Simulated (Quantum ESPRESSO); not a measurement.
# Monolayer SrPb2N2: surface electronic structure, part 2 of 10

Wanted: the bands by layer, the work function or ionisation potential, and valence spectra of monolayer SrPb2N2.

Quantum ESPRESSO 7.5; DFT, PBEsol, plane waves, ultrasoft GBRV pseudopotentials, scalar-relativistic (the session's first sound run).

So far, gap on the k-mesh (eV): step 2 (the crystal that the slab is cut from) 0.317.

## Step 3: Relaxing the atoms

System of this step: SrPb2N2. The cell holds 5 atoms: 2 Pb, 2 N and 1 Sr. Cell: a = 3.582 Å, b = 3.582 Å, c = 20.807 Å, α = 90.0°, β = 90.0°, γ = 120.0°. It derives from SrPb2N2. How the cell was made: sheets cut from a layered crystal; 1 sheet. Regions: L1, 1 atom (1 Pb); L2, 1 atom (1 N); L3, 1 atom (1 Sr); rest, 2 atoms (1 N and 1 Pb). Vacuum lies along c.

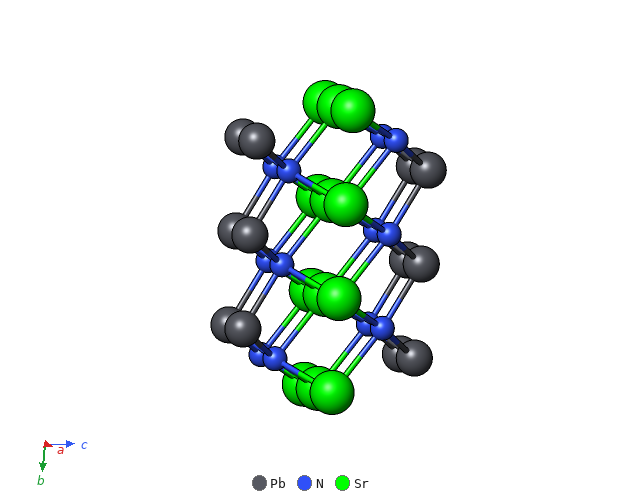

The cell of this step (lead dark grey, nitrogen blue, strontium green). 2×3×1 cells are drawn. Some periodic images of atoms are drawn too.

The cut or typed positions aren't at rest, and spectra shift with geometry, so the relaxation comes first. A dispersion term is on.

File relax.in:

```
&control
  calculation = 'vc-relax'
  prefix = 'pes'
  outdir = './tmp'
  pseudo_dir = './pp'
  tprnfor = .true.
  nstep = 45
  forc_conv_thr = 0.00117
/
&system
  ibrav = 0
  nat = 5
  ntyp = 3
  ecutwfc = 40.0
  ecutrho = 200.0
  occupations = 'smearing'
  nbnd = 32
  smearing = 'fd'
  degauss = 0.00147
  vdw_corr = 'dft-d3'
  dftd3_version = 4
/
&electrons
  conv_thr = 3e-08
  mixing_beta = 0.3
  electron_maxstep = 120
  mixing_mode = 'local-TF'
/
&ions
/
&cell
  cell_dofree = '2Dxy'
/
ATOMIC_SPECIES
Pb 207.2000 pb_pbesol_v1.uspp.F.UPF
N 14.0070 n_pbesol_v1.2.uspp.F.UPF
Sr 87.6200 sr_pbesol_v1.uspp.F.UPF
CELL_PARAMETERS angstrom
 3.582427952 0.000000000 0.000000000
 -1.791213976 3.102473613 0.000000000
 0.000000000 0.000000000 20.807360457
ATOMIC_POSITIONS crystal
Pb 0.333333333 0.666666667 0.639550628
N 0.666666667 0.333333333 0.578555449
Sr 0.000000000 0.000000000 0.500000000
N 0.333333333 0.666666667 0.421444551
Pb 0.666666667 0.333333333 0.360449372
K_POINTS automatic
6 6 1 0 0 0
```

Run with:

```
OMP_NUM_THREADS=1 mpirun -n 4 pw.x -nk 4 -in relax.in > relax.out
```

The program printed:

```text
[banner, memory and clock lines left out]
Program PWSCF v.7.5 starts

          URL

     Message from routine setup:
     using ibrav=0 with symmetry is DISCOURAGED, use correct ibrav instead

     G-vector sticks info

     bravais-lattice index     =            0
     lattice parameter (alat)  =       6.7698  a.u.
     unit-cell volume          =    1560.6271 (a.u.)^3
     number of atoms/cell      =            5
     number of atomic types    =            3
     number of electrons       =        48.00
     number of Kohn-Sham states=           32
     kinetic-energy cutoff     =      40.0000  Ry
     charge density cutoff     =     200.0000  Ry
     scf convergence threshold =      3.0E-08
     mixing beta               =       0.3000
     number of iterations used =            8  local-TF  mixing
     energy convergence thresh.=      1.0E-04
     force convergence thresh. =      1.2E-03
     press convergence thresh. =      5.0E-01
     Exchange-correlation= SLA  PW   PSX  PSC
                           (   1   4  10   8   0   0   0)
     nstep                     =           45

     celldm(1)=   6.769808  celldm(2)=   0.000000  celldm(3)=   0.000000
     celldm(4)=   0.000000  celldm(5)=   0.000000  celldm(6)=   0.000000

     crystal axes: (cart. coord. in units of alat)
               a(1) = (   1.000000   0.000000   0.000000 )
               a(2) = (  -0.500000   0.866025   0.000000 )
               a(3) = (   0.000000   0.000000   5.808173 )

     reciprocal axes: (cart. coord. in units 2 pi/alat)
               b(1) = (  1.000000  0.577350 -0.000000 )
               b(2) = (  0.000000  1.154701  0.000000 )
               b(3) = (  0.000000 -0.000000  0.172171 )

     PseudoPot. # 1 for Pb read from file:
     ./pp/pb_pbesol_v1.uspp.F.UPF
     Pseudo is Ultrasoft + core correction, Zval = 14.0
     Generated by new atomic code, or converted to UPF format
     Using radial grid of  899 points,  6 beta functions with:
                l(1) =   0
                l(2) =   0
                l(3) =   1
                l(4) =   1
                l(5) =   2
                l(6) =   2
     Q(r) pseudized with  6 coefficients,  rinner =    1.000   1.000   1.000
                                                       1.000   1.000

     PseudoPot. # 2 for N  read from file:
     ./pp/n_pbesol_v1.2.uspp.F.UPF
     Pseudo is Ultrasoft + core correction, Zval =  5.0
     Generated by new atomic code, or converted to UPF format
     Using radial grid of  729 points,  4 beta functions with:
                l(1) =   0
                l(2) =   0
                l(3) =   1
                l(4) =   1
     Q(r) pseudized with  8 coefficients,  rinner =    0.900   0.900   0.900

     PseudoPot. # 3 for Sr read from file:
     ./pp/sr_pbesol_v1.uspp.F.UPF
     Pseudo is Ultrasoft + core correction, Zval = 10.0
     Generated by new atomic code, or converted to UPF format
     Using radial grid of  883 points,  6 beta functions with:
                l(1) =   0
                l(2) =   0
                l(3) =   1
                l(4) =   1
                l(5) =   2
                l(6) =   2
     Q(r) pseudized with  6 coefficients,  rinner =    1.400   1.400   1.400
                                                       1.400   1.400

     atomic species   valence    mass     pseudopotential
     Pb               14.00   207.20000     Pb( 1.00)
     N                 5.00    14.00700     N ( 1.00)
     Sr               10.00    87.62000     Sr( 1.00)

     12 Sym. Ops., with inversion, found

   Cartesian axes

     site n.     atom                  positions (alat units)
         1        Pb     tau(   1) = (  -0.0000000   0.5773503   3.7146205  )
         2        N      tau(   2) = (   0.5000000   0.2886751   3.3603500  )
         3        Sr     tau(   3) = (   0.0000000   0.0000000   2.9040864  )
         4        N      tau(   4) = (  -0.0000000   0.5773503   2.4478228  )
         5        Pb     tau(   5) = (   0.5000000   0.2886751   2.0935522  )

     DFT-D3 Dispersion Correction (3-body terms):
       Reference C6 values for interpolation:

         atom   Coordination number   C6
         N          0.000            50.54
         N          0.994            44.25
         N          2.014            39.35
         N          2.990            31.16
         Sr         0.000          6762.73
         Sr         0.980          4625.32
         Sr         1.914           983.49
         Pb         0.000          1477.63
         Pb         0.938          1266.00
         Pb         1.936          1088.91
         Pb         2.908          1048.37
         Pb         3.910           910.57

       Values used:

         atom   Coordination number  R0_AB[au]  C6      C8
         Pb         7.469            4.041    910.57 144158.12
         N          5.467            2.478     31.16    687.49
         Sr        17.170            4.230    983.49 221986.18
         N          5.467            2.478     31.16    687.49
         Pb         7.469            4.041    910.57 144158.12

         Molecular C6 ( Ry / a.u.^6 ) =     10427.63

     number of k points=     7  Fermi-Dirac smearing, width (Ry)=  0.0015
                       cart. coord. in units 2pi/alat
        k(    1) = (   0.0000000   0.0000000   0.0000000), wk =   0.0555556
        k(    2) = (   0.0000000   0.1924501   0.0000000), wk =   0.3333333
        k(    3) = (   0.0000000   0.3849002   0.0000000), wk =   0.3333333
        k(    4) = (   0.0000000  -0.5773503   0.0000000), wk =   0.1666667
        k(    5) = (   0.1666667   0.2886751   0.0000000), wk =   0.3333333
        k(    6) = (   0.1666667   0.4811252   0.0000000), wk =   0.6666667
        k(    7) = (   0.3333333   0.5773503   0.0000000), wk =   0.1111111

     Dense  grid:    74625 G-vectors     FFT dimensions: (  32,  32, 180)

     Smooth grid:    53385 G-vectors     FFT dimensions: (  27,  27, 160)

     Check: negative core charge=   -0.000006

     Initial potential from superposition of free atoms

     starting charge      47.9650, renormalised to      48.0000

     negative rho (up, down):  9.608E-02 0.000E+00
     Starting wfcs are   39 randomized atomic wfcs

     per-process dynamical memory:    74.5 Mb

     Self-consistent Calculation

     iteration #  1     ecut=    40.00 Ry     beta= 0.30
     Davidson diagonalization with overlap
     ethr =  1.00E-02,  avg # of iterations =  2.1

     negative rho (up, down):  9.331E-02 0.000E+00

     total energy              =    -438.27547277 Ry
     estimated scf accuracy    <       3.03663823 Ry

[...]
DFT-D3 Dispersion Correction (3-body terms):
       Reference C6 values for interpolation:

         atom   Coordination number   C6
         N          0.000            50.54
         N          0.994            44.25
         N          2.014            39.35
         N          2.990            31.16
         Sr         0.000          6762.73
         Sr         0.980          4625.32
         Sr         1.914           983.49
         Pb         0.000          1477.63
         Pb         0.938          1266.00
         Pb         1.936          1088.91
         Pb         2.908          1048.37
         Pb         3.910           910.57

       Values used:

         atom   Coordination number  R0_AB[au]  C6      C8
         Pb         8.172            4.041    910.57 144158.12
         N          5.609            2.478     31.16    687.49
         Sr        17.531            4.230    983.49 221986.18
         N          5.609            2.478     31.16    687.49
         Pb         8.172            4.041    910.57 144158.12

         Molecular C6 ( Ry / a.u.^6 ) =     10427.63

     number of k points=     7  Fermi-Dirac smearing, width (Ry)=  0.0015
                       cart. coord. in units 2pi/alat
        k(    1) = (   0.0000000   0.0000000   0.0000000), wk =   0.0555556
        k(    2) = (  -0.0000000   0.1967447   0.0000000), wk =   0.3333333
        k(    3) = (  -0.0000000   0.3934895   0.0000000), wk =   0.3333333
        k(    4) = (   0.0000000  -0.5902342   0.0000000), wk =   0.1666667
        k(    5) = (   0.1703859   0.2951171   0.0000000), wk =   0.3333333
        k(    6) = (   0.1703859   0.4918619   0.0000000), wk =   0.6666667
        k(    7) = (   0.3407719   0.5902342   0.0000000), wk =   0.1111111

     Dense  grid:    71295 G-vectors     FFT dimensions: (  30,  30, 180)

     Smooth grid:    51057 G-vectors     FFT dimensions: (  27,  27, 160)

     Check: negative core charge=   -0.000006

     Initial potential from superposition of free atoms

     starting charge      47.9650, renormalised to      48.0000

[...]
Starting wfcs are   39 randomized atomic wfcs

     per-process dynamical memory:    72.6 Mb

     Self-consistent Calculation

[...]
c_bands:  1 eigenvalues not converged
[...]
total energy              =    -438.16416657 Ry
[...]
iteration # 16     ecut=    40.00 Ry     beta= 0.30
     Davidson diagonalization with overlap
     ethr =  1.24E-08,  avg # of iterations =  2.9

[...]
total energy              =    -438.16416827 Ry
     estimated scf accuracy    <       0.00000090 Ry

     iteration # 17     ecut=    40.00 Ry     beta= 0.30
     Davidson diagonalization with overlap
     ethr =  1.88E-09,  avg # of iterations =  4.9

[...]
total energy              =    -438.16416855 Ry
     estimated scf accuracy    <       0.00000038 Ry

     iteration # 18     ecut=    40.00 Ry     beta= 0.30
     Davidson diagonalization with overlap
     ethr =  7.88E-10,  avg # of iterations =  1.9

     negative rho (up, down):  9.855E-02 0.000E+00

     total energy              =    -438.16416850 Ry
     estimated scf accuracy    <       0.00000020 Ry

     iteration # 19     ecut=    40.00 Ry     beta= 0.30
     Davidson diagonalization with overlap
     ethr =  4.20E-10,  avg # of iterations =  4.0

     negative rho (up, down):  9.854E-02 0.000E+00

     total energy              =    -438.16416858 Ry
     estimated scf accuracy    <       0.00000001 Ry

     iteration # 20     ecut=    40.00 Ry     beta= 0.30
     Davidson diagonalization with overlap
     ethr =  2.45E-11,  avg # of iterations =  6.9

     negative rho (up, down):  9.854E-02 0.000E+00

     total energy              =    -438.16416859 Ry
     estimated scf accuracy    <          2.5E-09 Ry

     iteration # 21     ecut=    40.00 Ry     beta= 0.30
     Davidson diagonalization with overlap
     ethr =  5.19E-12,  avg # of iterations =  5.3

     negative rho (up, down):  9.854E-02 0.000E+00

     total energy              =    -438.16416859 Ry
     estimated scf accuracy    <          3.3E-09 Ry

     iteration # 22     ecut=    40.00 Ry     beta= 0.30
     Davidson diagonalization with overlap
     ethr =  5.19E-12,  avg # of iterations =  2.0

     negative rho (up, down):  9.854E-02 0.000E+00

     total energy              =    -438.16416858 Ry
     estimated scf accuracy    <          4.6E-10 Ry

     iteration # 23     ecut=    40.00 Ry     beta= 0.30
     Davidson diagonalization with overlap
     ethr =  9.66E-13,  avg # of iterations =  4.6

     negative rho (up, down):  9.854E-02 0.000E+00

     End of self-consistent calculation

          k = 0.0000 0.0000 0.0000 (  6415 PWs)   bands (ev):

[...]
k =-0.0000 0.1967 0.0000 (  6413 PWs)   bands (ev):

[...]
k =-0.0000 0.3935 0.0000 (  6356 PWs)   bands (ev):

[...]
k = 0.0000-0.5902 0.0000 (  6354 PWs)   bands (ev):

[...]
k = 0.1704 0.2951 0.0000 (  6373 PWs)   bands (ev):

[...]
k = 0.1704 0.4919 0.0000 (  6385 PWs)   bands (ev):

   -31.1174 -14.5494 -14.3452 -14.0615 -14.0137 -13.9792 -13.9148 -13.8770
   -13.8361 -13.8106 -13.7791 -13.7106 -13.3425 -13.2866 -10.0307  -9.6495
    -5.1648  -5.0725  -1.1198  -0.6924  -0.2602   0.1213   1.0830   1.2810
     4.2690   4.5668   5.8593   6.6935   6.8445   7.2865   7.5330   8.3401

          k = 0.3408 0.5902 0.0000 (  6348 PWs)   bands (ev):

   -31.1001 -14.4333 -14.4333 -14.0435 -13.9406 -13.9055 -13.9055 -13.8819
   -13.8776 -13.8461 -13.8461 -13.6545 -13.6545 -13.2241  -9.5850  -9.5850
    -5.1236  -5.1236  -1.5225  -0.8846  -0.1333  -0.1333   1.0744   1.0744
     4.5106   4.7870   5.6479   5.6479   7.2412   7.2412   8.2480   8.2480

     the Fermi energy is     3.0190 ev

!    total energy              =    -438.16416858 Ry
     estimated scf accuracy    <          5.6E-11 Ry
     smearing contrib. (-TS)   =      -0.00000000 Ry
     internal energy E=F+TS    =    -438.16416858 Ry

     The total energy is F=E-TS. E is the sum of the following terms:
     one-electron contribution =   -1901.00252348 Ry
     hartree contribution      =     969.55203560 Ry
     xc contribution           =    -155.00766461 Ry
     ewald contribution        =     648.37699124 Ry
     DFT-D3 Dispersion         =      -0.08300734 Ry

     convergence has been achieved in  23 iterations

     negative rho (up, down):  9.854E-02 0.000E+00

     Forces acting on atoms (cartesian axes, Ry/au):

     atom    1 type  1   force =     0.00000000    0.00000000    0.00043200
     atom    2 type  2   force =     0.00000000   -0.00000000   -0.00082635
     atom    3 type  3   force =    -0.00000000    0.00000000    0.00000000
     atom    4 type  2   force =    -0.00000000    0.00000000    0.00082635
     atom    5 type  1   force =     0.00000000    0.00000000   -0.00043200

     Total force =     0.001319     Total SCF correction =     0.000063

     Computing stress (Cartesian axis) and pressure

     negative rho (up, down):  9.854E-02 0.000E+00
          total   stress  (Ry/bohr**3)                   (kbar)     P=        0.11
   0.00000248  -0.00000000   0.00000000            0.36       -0.00        0.00
  -0.00000000   0.00000248   0.00000000           -0.00        0.36        0.00
   0.00000000   0.00000000  -0.00000279            0.00        0.00       -0.41

     XML data file, charge density, pseudopotentials, collected wavefunctions

                                        0.00s GPU  (    1008 calls)

Note: The following floating-point exceptions are signalling: IEEE_UNDERFLOW_FLAG
Note: The following floating-point exceptions are signalling: IEEE_UNDERFLOW_FLAG
Note: The following floating-point exceptions are signalling: IEEE_UNDERFLOW_FLAG
Note: The following floating-point exceptions are signalling: IEEE_UNDERFLOW_FLAG
```

The job ended after 2.9 min (4 MPI ranks of Arm Neoverse V1, shared host).

Relaxation path:

```csv
step,energy less that of the first step (eV),largest force (eV/Å),volume (Å³)
1,0.0000,0.2445,231.26
2,-0.0191,0.1752,229.76
3,-0.0364,0.1410,228.11
4,-0.0555,0.1391,225.65
5,-0.0688,0.0930,221.99
6,-0.0694,0.0527,221.34
7,-0.0696,0.0211,221.28
8,-0.0679,0.0212,221.28
```

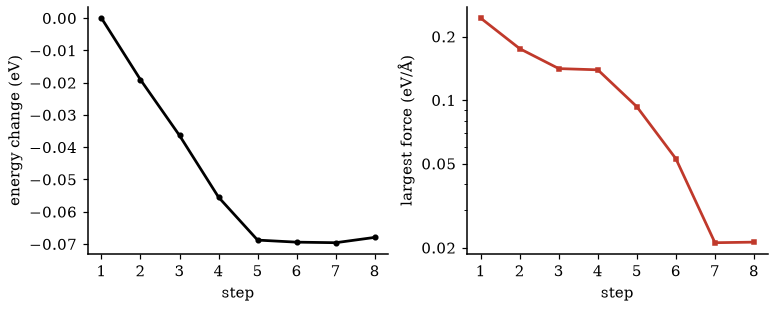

Energy and largest force along the relaxation.

```csv
cell as run,before,after,change
a (Å),3.582,3.504,-2.2 %
b (Å),3.582,3.504,-2.2 %
```

The atoms that moved most (Å, along periodic axes as changes of fractional coordinates times the final cell, across vacuum about the mean position):

```csv
atom,dx,dy,dz,length
N2,0.000,0.000,-0.029,0.029
N4,0.000,0.000,0.029,0.029
Pb1,0.000,0.000,-0.022,0.022
Pb5,0.000,0.000,0.022,0.022
```

Final coordinates:

```cif
data_structure
_symmetry_space_group_name_H-M 'P 1'
_symmetry_Int_Tables_number 1
_cell_length_a 3.5042
_cell_length_b 3.5042
_cell_length_c 20.8074
_cell_angle_alpha 90.000
_cell_angle_beta 90.000
_cell_angle_gamma 120.000
_cell_volume 221.28
loop_
_atom_site_label
_atom_site_type_symbol
_atom_site_fract_x
_atom_site_fract_y
_atom_site_fract_z
_atom_site_occupancy
Pb1 Pb 0.33333 0.66667 0.63848 1
N2 N 0.66667 0.33333 0.57717 1
Sr3 Sr 0.00000 0.00000 0.50000 1
N4 N 0.33333 0.66667 0.42283 1
Pb5 Pb 0.66667 0.33333 0.36152 1
```

Numbers from this step:

- free energy: -5961.5272 eV
- Fermi energy: 3.019 eV
- pressure: 0.011 GPa
- gap on the k-mesh: 1.667 eV

The relaxation ends with a largest force of 0.021 eV/Å.

(Continued in part 3 of 10.)

[Logs are printed without paths, hosts, clocks, repeated set-up lines and the standing remarks that a program may print on its own settings, such as how far it seeks lower states.]

[Hosts, paths, dates, database ids (printed as entryN), source tags and the programs' standing remarks are cut or masked in the printed files.]

[Maps of the electrostatic potential energy from the unnamed code leave out the sawtooth potential of an applied field or a dipole correction, so their vacuum need not be flat; work functions include it.]
